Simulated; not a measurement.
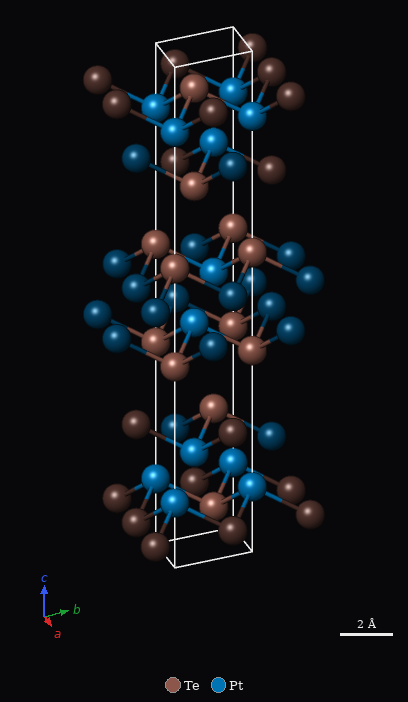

Figure 1. The structure as given in the input (ball-and-stick view of the cell 3 times as large as that of the calculation, set on its symmetry axes, seen slightly off an axis; neighbours outside the cell are drawn fainter). An atom can appear more than once, as a periodic image.

**PtTe: geometry relaxation (part 1 of 2)**

System: PtTe (4 atoms in the cell).
Method: DFT PBE, scalar-relativistic, plane waves, PAW, spin-polarised.

The structure derives from an entry of the Crystallography Open Database.

### Input
```yaml
crystal:
  lattice:
    - [1.9815662822, 1.1440578264, 6.6610310501]
    - [-1.9815662822, 1.1440578264, 6.6610310501]
    - [0.0, -2.2881156528, 6.6610310501]
  atoms:
    - { symbol: Te, position: [0.598, 0.598, 0.598] }
    - { symbol: Te, position: [0.402, 0.402, 0.402] }
    - { symbol: Pt, position: [0.8703333333, 0.8703333333, 0.8703333333], spin: 0.05 }
    - { symbol: Pt, position: [0.1296666667, 0.1296666667, 0.1296666667], spin: 0.05 }
basis:
  ecutwfc: 420
  ecutrho_ratio: 4
kpoints:
  mp_grid: { grid: [10, 10, 10] }
hamiltonian:
  xc: pbe
scf:
  occupations: { method: gaussian, width: 0.05 }
  lower_state_search: "off"
output:
  forces: true
  stress: true
  eigenvalues: true
  populations: true
magnetization:
  spin_polarized: true
relax:
  f_tol: 0.02
  max_steps: 40
  cell: { stress_tol: 0.2, fix: [volume] }
checkpoint:
  read: start.run
  write: ck
  compress: false
  write_wavefunctions: false
  write_every: 100000
```

Hardware: 4 threads of Arm Neoverse V1, 24 GiB of memory available, shared host.

Launch command:
```bash
dft run input.yaml --threads 4 --pin off --max-ram 9216MiB --backend cpu --events-out ev --progress --plain --runs-dir out
```

### Output
```
Warning: checkpoint.read: spin seed differs: saved 35faf9ac3621…, current bdc9b799d51d…; the loaded state replaces the seed-built initial guess (but the starting_ns of a DFT+U solve that opens without the state's occupation matrices), so the run may converge into the producing seed's basin, or, where the symmetry group that follows from this deck's starting moments and starting_ns does not hold the saved magnetisation, lose that magnetisation at its first build. Where atoms have moved since the state was saved, this difference can also decide whether moments are moved with them. A self-consistent run of this deck without the state starts from its starting moments and, under a DFT+U term, its starting_ns
basis.fft_grid_basis auto: the FFT boxes are laid along the combinations [[1, 0, -1], [0, 1, -1], [0, 0, 1]] of the cell's own vectors, 3.963, 3.963 and 7.043 Å long. The dense box has 27×27×48 points. Along the cell's own vectors, as sized, it would have 48×48×48, 3.16 times as many. Of the 12 symmetry operations that the crystal satisfies within crystal.symmetry.tolerance (time reversal apart; of a slab, those that keep its plane) the dense box along the cell's own vectors carries 12, and the one as laid loses 8 of those. basis.fft_grid_basis: typed keeps the cell's own vectors: state it where this run's energies or levels are differenced outside the engine with another run's, or held beside a run that keeps those vectors.
Engine: dft, aarch64-unknown-linux-gnu
Pseudopotentials: kind: paw
Pseudopotential: Te, paw, valence charge 16, recommended cutoff 420 eV (normal), Te.paw
Pseudopotential: Pt, paw, valence charge 18, recommended cutoff 420 eV (normal), Pt.paw
Functional definition: PBE
  parameter kappa = 0.804
  parameter beta = 0.06672455060314922
  exchange = pbe_x(kappa = kappa, mu = beta*pi^2/3)
  correlation = pbe_c(beta = beta)
Crystal: 4 atoms, lattice volume = 90.604 Å³
Basis set: ecut = 420 eV, 1775 PW (Γ), FFT grids on a1−a3, a2−a3, a3, exchange–correlation on 54×54×96 points (8 copies of the dense FFT grid, shifted against one another)
Bands: 41, of which v1, the nominal top of the filled ones, is band 34 counted from 1 (33 counted from 0)
Symmetry: 12 space group operations
Space group: R-3m (ITA 166), of the structure as read, at distance tolerance 4.5e-5 Å
Magnetic group: BNS 166.97 (UNI 1327), of the structure as read, at distance tolerance 4.5e-5 Å
k-points: 116 of 1000
Non-local potential: Te, projectors of the file, l = 0: 2, l = 1: 2, l = 2: 2, l = 3: 2
Non-local potential: Pt, projectors of the file, l = 0: 3, l = 1: 2, l = 2: 2, l = 3: 1
PAW form: soft (Blöchl's): semilocal exchange-correlation on the pseudo side does not see the compensation charge
PAW one-centre angular grid: Te, 590 points (default); XC on 64 Gauss nodes
PAW one-centre angular grid: Pt, 590 points (default); XC on 64 Gauss nodes
Initial density: read from a saved state, or passed on in memory by an earlier SCF of this step, an earlier step, the calling program or the single point that the run made first
Stability of the state it starts from, as read at its close in the collinear treatment: not read negative (Ritz values of 1 − χ₀K, real part plus size of imaginary part, from 0.95 to 1.0, by its mixing steps under the symmetry group of the SCF that read it); its run was given moments
Starting moments: Σ|m| = 0.1 μB on 2 of 4 sites; this step starts from the density that it was given
Initial wavefunctions: pseudopotential atomic-orbital guess
Functional: x = pbe(κ = 0.804, μ = 0.2195149727645171), c = pbe(β = 0.06672455060314922)
iter 1 solved again at ethr=1.69e-7 eV; its pass at ethr=3.10e-3 eV (dr2=1.15e-4 eV) is discarded
SCF iter   1: F=—  HF=-39007.228455 eV  |F-HF|=—  |Δ(HF+E_count)|=         —  Δρ=8.36e-7 (↑8.20e-7 ↓8.36e-7)  dr2=2.97e-9  dr2_m=4.69e-12  M=-0.000 μB ∫|m|=0.000 μB  β_m=0.30  ethr=1.69e-7  ⟨swp⟩=4.0  Hψ=62670  notcnv=0
eigensolver tolerance schedule: the retry pair's looser diagonalisation over-reported the residual by 38734.31 of it (diagonalisation noise at an unbounded share of the residual, at the tolerance the schedule requests for it); recorded, not acted on — ethr = c·dr2/N_el stays at c = 1.0e-1
preconditioner: auto → Kerker (q_TF=auto, 2.601 Å⁻¹)  [metal: Δε(μ)=0.033 eV  Ē_g=8.790 eV  σ=0.050 eV  W_gap=0.33  n_scr=28 (ndim 8)  ℏωp=22.1 eV  f_vac=0.017  D(μ)=1.60/eV (n_scr^D=2)]
spin=Collinear: Kerker preconditioning applied to the charge; magnetization (m = ρ↑ − ρ↓) channel mixes plain (no charge-response kernel on spin).
SCF iter   2: F=—  HF=-39007.228455 eV  |F-HF|=—  |Δ(HF+E_count)|=   2.47e-7  Δρ=6.80e-7 (↑6.71e-7 ↓6.80e-7)  dr2=2.08e-9  dr2_m=2.88e-12  M=-0.000 μB ∫|m|=0.000 μB  β_m=0.65  ethr=4.37e-12  ⟨swp⟩=7.4  Hψ=39410  notcnv=0
SCF iter   3: F=-39007.228455 eV  HF=-39007.228455 eV  |F-HF|=2.33e-10  |Δ(HF+E_count)|=  8.37e-10  Δρ=4.04e-7 (↑4.04e-7 ↓3.95e-7)  dr2=6.12e-10  dr2_m=4.71e-14  M=-0.000 μB ∫|m|=0.000 μB  ethr=3.06e-12  ⟨swp⟩=1.0  Hψ=23651  notcnv=0
WARN: the starting moments were not kept: the SCF closed with an absolute magnetisation of 2.6e-7 μB, where they sum to 0.1 μB in size (2 sites). That is at most 0.1 of that sum. Measured as dr2_m measures the in/out step, that magnetisation stands 5.8e-15 eV from none, at or under the dr2_threshold of 1.0e-7 eV: it is no larger than a step whose dr2_m would equal this threshold. The system may hold no moment; this SCF shows only that its start led to no more than that. This SCF took its magnetisation from a saved state (the deck's checkpoint.read, a session's seed or a resume), or from the single point or search that the run made first, and not from the starting moments. Where the run's atoms have moved since that state, how it is taken is a key of its own (checkpoint.density_extrapolation: follow_atoms, where typed, takes the whole of its magnetisation to them with its atoms, but for some exceptions; the density_extrapolation keyword of a session's seed is the same key). To be rid of a resumed run's state, run its deck in a fresh run directory. To be rid of the state of a single point that the run made first, give starting moments in the input or, where a deck that gives them still makes one, type scf.lower_state_search: off. To try another start, run it without that state.
SCF 1 converged in 3 iterations: F = -39007.228455 eV  dr2 = 6.12e-10
  greatest PAW one-centre occupation: 1.000 electrons in one spin orbital (limit 2), on the Pt atom at site 3 (counted from 0), in its partial waves of l = 0
relax step   1: F+E_penalty+E_count = -39007.22845452 eV  Δ(F+E_penalty+E_count) = +0.000e0 eV  max|allowed force component| = 3.630e-1 eV/Å  Δτ_max = 0.0000 Å  P = +5.029 GPa  Ω = 90.604 Å³  fix = [volume]  reactions: volume +5.029 GPa  (3 SCF iters, dr2 threshold 1.00e-7 eV, accepted)
Basis set: ecut = 420 eV, 1787 PW (Γ), FFT grids on a1−a3, a2−a3, a3, exchange–correlation on 54×54×96 points (8 copies of the dense FFT grid, shifted against one another)
Initial density: handed on by an earlier stage of this run
Initial wavefunctions: those handed on with the density
iter 1 solved again at ethr=7.60e-5 eV; its pass at ethr=3.10e-3 eV (dr2=5.17e-2 eV) is discarded
SCF iter   1: F=—  HF=-39007.127663 eV  |F-HF|=—  |Δ(HF+E_count)|=         —  Δρ=4.92e-3 (↑4.92e-3 ↓4.86e-3)  dr2=5.48e-2  dr2_m=1.89e-5  M=-0.000 μB ∫|m|=0.001 μB  β_m=0.30  ethr=7.60e-5  ⟨swp⟩=1.7  Hψ=47823  notcnv=0
preconditioner: auto → Kerker (q_TF=auto, 2.601 Å⁻¹)  [metal: Δε(μ)=0.013 eV  Ē_g=8.515 eV  σ=0.050 eV  W_gap=0.14  n_scr=28 (ndim 8)  ℏωp=22.1 eV  f_vac=0.006  D(μ)=2.77/eV (n_scr^D=22)]
spin=Collinear: Kerker preconditioning applied to the charge; magnetization (m = ρ↑ − ρ↓) channel mixes plain (no charge-response kernel on spin).
SCF iter   2: F=—  HF=-39007.124629 eV  |F-HF|=—  |Δ(HF+E_count)|=   3.03e-3  Δρ=3.65e-3 (↑3.65e-3 ↓3.60e-3)  dr2=3.00e-2  dr2_m=9.81e-6  M=-0.000 μB ∫|m|=0.001 μB  β_m=0.65  ethr=7.60e-5  ⟨swp⟩=1.1  Hψ=9540  notcnv=0
SCF iter   3: F=—  HF=-39007.121537 eV  |F-HF|=—  |Δ(HF+E_count)|=   3.09e-3  Δρ=3.83e-4 (↑3.83e-4 ↓3.82e-4)  dr2=7.64e-4  dr2_m=1.03e-8  M=-0.000 μB ∫|m|=0.000 μB  β_m=0.70  ethr=4.42e-5  ⟨swp⟩=2.0  Hψ=13942  notcnv=0
SCF iter   4: F=—  HF=-39007.121529 eV  |F-HF|=—  |Δ(HF+E_count)|=   8.18e-6  Δρ=1.86e-4 (↑1.86e-4 ↓1.84e-4)  dr2=1.74e-4  dr2_m=1.32e-8  M=-0.000 μB ∫|m|=0.000 μB  β_m=0.85  ethr=1.12e-6  ⟨swp⟩=2.0  Hψ=10890  notcnv=0
SCF iter   5: F=—  HF=-39007.121538 eV  |F-HF|=—  |Δ(HF+E_count)|=   9.33e-6  Δρ=5.19e-5 (↑5.19e-5 ↓5.19e-5)  dr2=1.71e-5  dr2_m=9.48e-11  M=0.000 μB ∫|m|=0.000 μB  β_m=0.92  ethr=2.56e-7  ⟨swp⟩=2.0  Hψ=13145  notcnv=0
SCF iter   6: F=—  HF=-39007.121540 eV  |F-HF|=—  |Δ(HF+E_count)|=   2.45e-6  Δρ=1.94e-5 (↑1.94e-5 ↓1.94e-5)  dr2=2.88e-6  dr2_m=1.17e-11  M=0.000 μB ∫|m|=0.000 μB  β_m=0.93  ethr=2.51e-8  ⟨swp⟩=2.6  Hψ=15309  notcnv=0
SCF iter   7: F=—  HF=-39007.121541 eV  |F-HF|=—  |Δ(HF+E_count)|=   1.36e-7  Δρ=7.10e-6 (↑7.09e-6 ↓7.10e-6)  dr2=4.15e-7  dr2_m=1.27e-12  M=0.000 μB ∫|m|=0.000 μB  β_m=0.97  ethr=4.24e-9  ⟨swp⟩=2.1  Hψ=13596  notcnv=0
SCF iter   8: F=-39007.121541 eV  HF=-39007.121541 eV  |F-HF|=1.78e-9  |Δ(HF+E_count)|=   2.59e-8  Δρ=2.59e-6 (↑2.59e-6 ↓2.59e-6)  dr2=4.37e-8  dr2_m=6.95e-14  M=0.000 μB ∫|m|=0.000 μB  ethr=5.88e-10  ⟨swp⟩=5.5  Hψ=33396  notcnv=0
the starting moments were not kept: the SCF closed with an absolute magnetisation of 3.3e-7 μB, where they sum to 0.1 μB in size (2 sites). That is at most 0.1 of that sum. Measured as dr2_m measures the in/out step, that magnetisation stands 4.5e-15 eV from none, at or under the dr2_threshold of 4.0e-7 eV: it is no larger than a step whose dr2_m would equal this threshold.
SCF 2 converged in 8 iterations: F = -39007.121541 eV  dr2 = 4.37e-8
relax step   2: F+E_penalty+E_count = -39007.12154058 eV  Δ(F+E_penalty+E_count) = +1.069e-1 eV  max|allowed force component| = 8.843e-1 eV/Å  Δτ_max = 0.1551 Å  P = -0.588 GPa  Ω = 90.604 Å³  fix = [volume]  (8 SCF iters, dr2 threshold 4.00e-7 eV, rejected (line search))
iter 1 solved again at ethr=4.27e-5 eV; its pass at ethr=3.10e-3 eV (dr2=2.90e-2 eV) is discarded
SCF iter   1: F=—  HF=-39007.244660 eV  |F-HF|=—  |Δ(HF+E_count)|=         —  Δρ=3.89e-3 (↑3.89e-3 ↓3.84e-3)  dr2=3.01e-2  dr2_m=1.25e-5  M=0.000 μB ∫|m|=0.001 μB  β_m=0.30  ethr=4.27e-5  ⟨swp⟩=1.7  Hψ=42313  notcnv=0
preconditioner: auto → Kerker (q_TF=auto, 2.601 Å⁻¹)  [metal: Δε(μ)=0.012 eV  Ē_g=8.702 eV  σ=0.050 eV  W_gap=0.14  n_scr=28 (ndim 8)  ℏωp=22.1 eV  f_vac=0.014  D(μ)=2.59/eV (n_scr^D=22)]
spin=Collinear: Kerker preconditioning applied to the charge; magnetization (m = ρ↑ − ρ↓) channel mixes plain (no charge-response kernel on spin).
SCF iter   2: F=—  HF=-39007.242948 eV  |F-HF|=—  |Δ(HF+E_count)|=   1.71e-3  Δρ=2.87e-3 (↑2.87e-3 ↓2.84e-3)  dr2=1.66e-2  dr2_m=6.48e-6  M=0.000 μB ∫|m|=0.001 μB  β_m=0.65  ethr=4.27e-5  ⟨swp⟩=1.0  Hψ=9512  notcnv=0
SCF iter   3: F=—  HF=-39007.241073 eV  |F-HF|=—  |Δ(HF+E_count)|=   1.87e-3  Δρ=2.71e-4 (↑2.71e-4 ↓2.70e-4)  dr2=3.72e-4  dr2_m=6.92e-9  M=0.000 μB ∫|m|=0.000 μB  β_m=0.70  ethr=2.45e-5  ⟨swp⟩=2.0  Hψ=12354  notcnv=0
SCF iter   4: F=—  HF=-39007.241079 eV  |F-HF|=—  |Δ(HF+E_count)|=   6.46e-6  Δρ=1.34e-4 (↑1.34e-4 ↓1.33e-4)  dr2=8.74e-5  dr2_m=7.55e-9  M=0.000 μB ∫|m|=0.000 μB  β_m=0.85  ethr=5.46e-7  ⟨swp⟩=2.1  Hψ=12070  notcnv=0
SCF iter   5: F=—  HF=-39007.241084 eV  |F-HF|=—  |Δ(HF+E_count)|=   4.04e-6  Δρ=3.43e-5 (↑3.43e-5 ↓3.42e-5)  dr2=8.80e-6  dr2_m=4.21e-11  M=-0.000 μB ∫|m|=0.000 μB  β_m=0.92  ethr=1.28e-7  ⟨swp⟩=2.0  Hψ=13010  notcnv=0
SCF iter   6: F=—  HF=-39007.241075 eV  |F-HF|=—  |Δ(HF+E_count)|=   8.26e-6  Δρ=1.10e-5 (↑1.10e-5 ↓1.10e-5)  dr2=9.74e-7  dr2_m=5.00e-12  M=-0.000 μB ∫|m|=0.000 μB  β_m=0.96  ethr=1.29e-8  ⟨swp⟩=2.3  Hψ=12723  notcnv=0
SCF iter   7: F=—  HF=-39007.241076 eV  |F-HF|=—  |Δ(HF+E_count)|=   7.11e-7  Δρ=4.87e-6 (↑4.86e-6 ↓4.87e-6)  dr2=2.12e-7  dr2_m=3.44e-13  M=-0.000 μB ∫|m|=0.000 μB  β_m=0.98  ethr=1.43e-9  ⟨swp⟩=2.2  Hψ=13948  notcnv=0
SCF iter   8: F=—  HF=-39007.241076 eV  |F-HF|=—  |Δ(HF+E_count)|=  2.33e-10  Δρ=1.92e-6 (↑1.92e-6 ↓1.91e-6)  dr2=2.81e-8  dr2_m=1.50e-13  M=-0.000 μB ∫|m|=0.000 μB  β_m=0.99  ethr=3.12e-10  ⟨swp⟩=2.1  Hψ=13690  notcnv=0
SCF iter   9: F=—  HF=-39007.241076 eV  |F-HF|=—  |Δ(HF+E_count)|=   6.48e-9  Δρ=6.97e-7 (↑6.97e-7 ↓6.96e-7)  dr2=2.46e-9  dr2_m=3.29e-14  M=0.000 μB ∫|m|=0.000 μB  β_m=0.99  ethr=4.13e-11  ⟨swp⟩=2.0  Hψ=12693  notcnv=0
SCF iter  10: F=-39007.241076 eV  HF=-39007.241076 eV  |F-HF|=1.38e-10  |Δ(HF+E_count)|=   2.76e-9  Δρ=2.27e-7 (↑2.27e-7 ↓2.27e-7)  dr2=1.71e-10  dr2_m=1.04e-15  M=0.000 μB ∫|m|=0.000 μB  ethr=1.00e-12  ⟨swp⟩=4.4  Hψ=30055  notcnv=0
the starting moments were not kept: the SCF closed with an absolute magnetisation of 4.7e-8 μB, where they sum to 0.1 μB in size (2 sites). That is at most 0.1 of that sum. Measured as dr2_m measures the in/out step, that magnetisation stands 1.1e-16 eV from none, at or under the dr2_threshold of 6.4e-10 eV: it is no larger than a step whose dr2_m would equal this threshold.
SCF 3 converged in 10 iterations: F = -39007.241076 eV  dr2 = 1.71e-10
relax step   3: F+E_penalty+E_count = -39007.24107598 eV  Δ(F+E_penalty+E_count) = -1.262e-2 eV  max|allowed force component| = 8.486e-2 eV/Å  Δτ_max = 0.0392 Å  P = +3.245 GPa  Ω = 90.604 Å³  fix = [volume]  reactions: volume +3.245 GPa  (10 SCF iters, accepted)
iter 1 solved again at ethr=1.28e-7 eV; its pass at ethr=3.10e-3 eV (dr2=8.73e-5 eV) is discarded
SCF iter   1: F=—  HF=-39007.241685 eV  |F-HF|=—  |Δ(HF+E_count)|=         —  Δρ=2.57e-4 (↑2.57e-4 ↓2.54e-4)  dr2=7.01e-5  dr2_m=7.90e-8  M=0.000 μB ∫|m|=0.000 μB  β_m=0.30  ethr=1.28e-7  ⟨swp⟩=3.0  Hψ=47214  notcnv=0
preconditioner: auto → Kerker (q_TF=auto, 2.601 Å⁻¹)  [metal: Δε(μ)=0.009 eV  Ē_g=8.712 eV  σ=0.050 eV  W_gap=0.10  n_scr=28 (ndim 8)  ℏωp=22.1 eV  f_vac=0.014  D(μ)=2.59/eV (n_scr^D=22)]
spin=Collinear: Kerker preconditioning applied to the charge; magnetization (m = ρ↑ − ρ↓) channel mixes plain (no charge-response kernel on spin).
SCF iter   2: F=—  HF=-39007.241683 eV  |F-HF|=—  |Δ(HF+E_count)|=   2.07e-6  Δρ=1.88e-4 (↑1.88e-4 ↓1.86e-4)  dr2=4.04e-5  dr2_m=4.11e-8  M=0.000 μB ∫|m|=0.000 μB  β_m=0.65  ethr=1.03e-7  ⟨swp⟩=1.0  Hψ=9512  notcnv=0
SCF iter   3: F=—  HF=-39007.241681 eV  |F-HF|=—  |Δ(HF+E_count)|=   1.63e-6  Δρ=1.36e-5 (↑1.36e-5 ↓1.34e-5)  dr2=9.40e-7  dr2_m=7.56e-11  M=0.000 μB ∫|m|=0.000 μB  β_m=0.80  ethr=5.94e-8  ⟨swp⟩=2.0  Hψ=12419  notcnv=0
SCF iter   4: F=-39007.241681 eV  HF=-39007.241681 eV  |F-HF|=1.15e-7  |Δ(HF+E_count)|=   5.76e-8  Δρ=4.91e-6 (↑4.91e-6 ↓4.90e-6)  dr2=2.39e-7  dr2_m=6.27e-12  M=0.000 μB ∫|m|=0.000 μB  ethr=5.88e-10  ⟨swp⟩=5.7  Hψ=35870  notcnv=0
the starting moments were not kept: the SCF closed with an absolute magnetisation of 1.9e-6 μB, where they sum to 0.1 μB in size (2 sites). That is at most 0.1 of that sum. Measured as dr2_m measures the in/out step, that magnetisation stands 1.8e-13 eV from none, at or under the dr2_threshold of 4.0e-7 eV: it is no larger than a step whose dr2_m would equal this threshold.
SCF 4 converged in 4 iterations: F = -39007.241681 eV  dr2 = 2.39e-7
relax step   4: F+E_penalty+E_count = -39007.24168098 eV  Δ(F+E_penalty+E_count) = -6.050e-4 eV  max|allowed force component| = 5.185e-2 eV/Å  Δτ_max = 0.0041 Å  P = +3.349 GPa  Ω = 90.604 Å³  energy of the carried Pulay correction = +2.678e-17 eV  fix = [volume]  reactions: volume +3.349 GPa  (4 SCF iters, dr2 threshold 4.00e-7 eV, accepted)
iter 1 solved again at ethr=1.87e-7 eV; its pass at ethr=3.10e-3 eV (dr2=1.27e-4 eV) is discarded
```

The PBE fixed-volume relaxation behind this (4 atoms in its input) took 83 s of wall time on 4 threads of Arm Neoverse V1. The machine was shared, so the time is rough. The program was a development build.
